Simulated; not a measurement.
Geometry relaxation of SiH₄

SiH₄, computed with RKS PBE0-D4/def2-TZVP.

Figures and captions count atoms from 1; the log counts them from 0 in places.

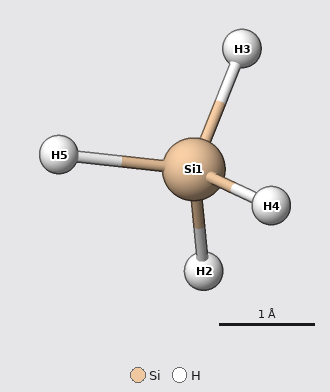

The structure as given in the input (ball-and-stick view, seen at a tilt; atoms are numbered from 1 in the order of the input).

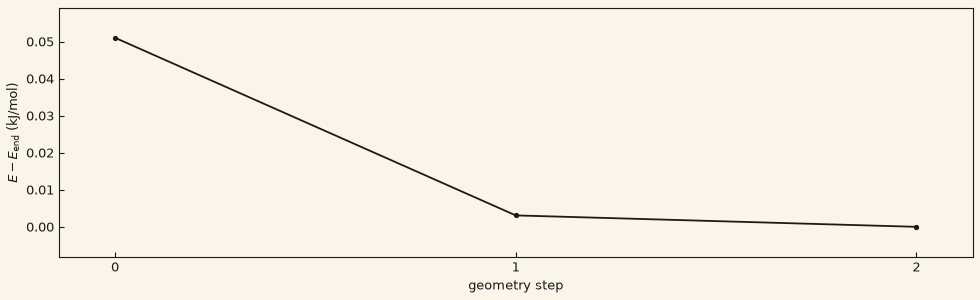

Progress of the relaxation, step by step (the first geometry is step 0 here and step 1 in the log). Si1 moves most after the best rigid fit: 0.007 Å. By element the largest moves are Si 0.007 Å, H 0.005 Å. After 2 geometry steps the energy has fallen by 0.05 kJ/mol. Largest force component: 0.12 eV/Å at the start, 0.00044 eV/Å at the end. (Atoms are counted from 1 in the order of the input.)

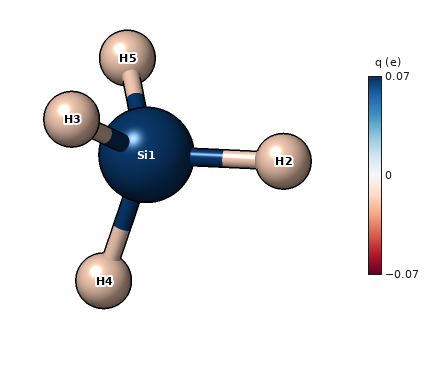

Mulliken charges, as the colour of each atom (ball-and-stick view, seen at a tilt; atoms are numbered from 1 in the order of the input; Mulliken charges depend strongly on the basis). By element: Si +0.07 and H −0.02 e.

The input that produced these results follows, with the program's output.

Input file:
```yaml
crystal:
  periodic: [false, false, false]
  atoms:
    - {symbol: Si, position_ang: [-0.095697, -0.061762, -1.437030]}
    - {symbol: H, position_ang: [0.208940, -0.201157, -2.885720]}
    - {symbol: H, position_ang: [1.172730, -0.097771, -0.668073]}
    - {symbol: H, position_ang: [-0.970158, -1.185467, -1.017808]}
    - {symbol: H, position_ang: [-0.788667, 1.230205, -1.208912]}
basis:
  gaussian: {orbitals: def2-TZVP}
hamiltonian: {xc: pbe0, dispersion: d4}
relax: {f_tol: 0.005, max_steps: 200}
```

Launch command:
```bash
dft run in.yaml --threads 4 --pin off --events-out ev --progress --plain --max-ram 9574MiB
```

What the program printed:
```
Functional definition: PBE0
  name "PBE0"
  cite "Adamo & Barone, J. Chem. Phys. 110, 6158 (1999) doi:10.1063/1.478522"
  cite "Perdew, Burke & Ernzerhof, Phys. Rev. Lett. 77, 3865 (1996) doi:10.1103/PhysRevLett.77.3865"
  parent pbe
  parameter a = 0.25
  parameter kappa = 0.804
  parameter beta = 0.06672455060314922
  exchange = (1 - a)*pbe_x(kappa = kappa, mu = beta*pi^2/3) + a*exact_x
  correlation = pbe_c(beta = beta)
444 factors; their error is unknown
mean field evaluation 1: about -7938.7871 eV, gradient 8.5e0 eV
mean field evaluation 2: about -7939.0058 eV, gradient 3.9e0 eV
mean field evaluation 4: about -7939.0506 eV, gradient 8.0e-2 eV
mean field evaluation 8: about -7939.0849 eV, gradient 5.0e-4 eV
mean field -7939.08487126 eV, -291.7559877139 hartree, gradient 1.6e-5 eV, S^2 0.000000; 0 other end points of the search recorded, 0 dependent functions left out
the calculation of the forces begins
reference -7939.08489756 eV, -291.7559886803 hartree; 9, 9 occupied and 52, 52 virtual orbitals, 444 factors
relax step   1: F+E_penalty+E_count = -7939.11945268 eV  Δ(F+E_penalty+E_count) = +0.000e0 eV  max|allowed force component| = 1.215e-1 eV/Å  Δτ_max = 0.0000 Å  (18 SCF iters, accepted)
these checks for a lower state are left out or cut short: starts, cluster_reference, orbital_swaps, neighbouring_geometries, increment
444 factors; their error is unknown
mean field evaluation 16: about -7939.0854 eV, gradient 2.8e-5 eV
mean field -7939.08536872 eV, -291.7560059951 hartree, gradient 2.8e-5 eV, S^2 0.000000; 0 other end points of the search recorded, 0 dependent functions left out
the calculation of the forces begins
reference -7939.08539502 eV, -291.7560069616 hartree; 9, 9 occupied and 52, 52 virtual orbitals, 444 factors
relax step   2: F+E_penalty+E_count = -7939.11995018 eV  Δ(F+E_penalty+E_count) = -4.975e-4 eV  max|allowed force component| = 1.735e-2 eV/Å  Δτ_max = 0.0077 Å  (20 SCF iters, accepted)
these checks for a lower state are left out or cut short: starts, cluster_reference, orbital_swaps, neighbouring_geometries, increment
444 factors; their error is unknown
mean field -7939.08540059 eV, -291.7560071664 hartree, gradient 5.4e-5 eV, S^2 0.000000; 0 other end points of the search recorded, 0 dependent functions left out
the calculation of the forces begins
reference -7939.08542689 eV, -291.7560081329 hartree; 9, 9 occupied and 52, 52 virtual orbitals, 444 factors
relax step   3: F+E_penalty+E_count = -7939.11998198 eV  Δ(F+E_penalty+E_count) = -3.180e-5 eV  max|allowed force component| = 4.351e-4 eV/Å  Δτ_max = 0.0019 Å  (14 SCF iters, accepted)
444 factors; their error is unknown
mean field evaluation 32: about -7939.0854 eV, gradient 2.9e-5 eV
mean field -7939.08540059 eV, -291.7560071664 hartree, gradient 5.4e-5 eV, S^2 0.000000; 1 other end points of the search recorded, 0 dependent functions left out
the calculation of the forces begins
reference -7939.08542689 eV, -291.7560081329 hartree; 9, 9 occupied and 52, 52 virtual orbitals, 444 factors
Total energy: -7939.12000828 eV, -291.7572789756 hartree
Atom 0 at    -0.094566    -0.063195    -1.443532 Å, force    -0.000029     0.000023     0.000127 eV/Å
Atom 1 at     0.210581    -0.200980    -2.890015 Å, force     0.000038    -0.000026    -0.000163 eV/Å
Atom 2 at     1.169582    -0.096875    -0.665605 Å, force     0.000435    -0.000042     0.000106 eV/Å
Atom 3 at    -0.970172    -1.182501    -1.013590 Å, force    -0.000234    -0.000352    -0.000008 eV/Å
Atom 4 at    -0.788278     1.227598    -1.204801 Å, force    -0.000210     0.000397    -0.000062 eV/Å
Dipole moment:     0.000005    -0.000005    -0.000024 e Å
```

Trajectory as extended XYZ (Å, eV, eV/Å), 3 frames, from step=1 to step=3:
```
5
Properties=species:S:1:pos:R:3:forces:R:3 step=1 energy=-7939.11945
Si   -0.0957   -0.0618   -1.4370    0.0185  -0.0282  -0.1215
H     0.2089   -0.2012   -2.8857   -0.0032   0.0067   0.0299
H     1.1727   -0.0978   -0.6681   -0.0008   0.0059   0.0303
H    -0.9702   -1.1855   -1.0178   -0.0064   0.0084   0.0306
H    -0.7887    1.2302   -1.2089   -0.0081   0.0072   0.0307
5
Properties=species:S:1:pos:R:3:forces:R:3 step=2 energy=-7939.11995
Si   -0.0944   -0.0634   -1.4445   -0.0003  -0.0020  -0.0051
H     0.2111   -0.2010   -2.8918   -0.0043   0.0008   0.0174
H     1.1685   -0.0966   -0.6650    0.0085  -0.0014  -0.0016
H    -0.9701   -1.1817   -1.0125   -0.0010  -0.0048  -0.0056
H    -0.7880    1.2267   -1.2037   -0.0030   0.0073  -0.0051
5
Properties=species:S:1:pos:R:3:forces:R:3 step=3 energy=-7939.11998
Si   -0.0946   -0.0632   -1.4435    0.0000   0.0000   0.0001
H     0.2106   -0.2010   -2.8900    0.0000   0.0000  -0.0002
H     1.1696   -0.0969   -0.6656    0.0004   0.0000   0.0001
H    -0.9702   -1.1825   -1.0136   -0.0002  -0.0004   0.0000
H    -0.7883    1.2276   -1.2048   -0.0002   0.0004  -0.0001
```

Results in brief:

```json
{"quantity": "outcome", "value": "converged"}
{"quantity": "total energy", "value": "−7939.1200 eV"}
{"quantity": "mean-field energy", "value": "−7939.0854 eV"}
{"quantity": "dispersion energy", "value": "−0.0346 eV"}
{"quantity": "SCF solution under orbital rotations", "value": "stable"}
{"quantity": "largest force (length of the vector) at the end", "value": "under 0.001 eV/Å"}
{"quantity": "dipole moment", "value": "0.00 D"}
{"quantity": "hardware", "value": "4 threads of Arm Neoverse V2, 23 GiB of memory available, shared host"}
{"quantity": "wall time", "value": "0.9 s (CPU time 2.8 s)"}
{"quantity": "peak memory", "value": "0.52 GiB"}
```
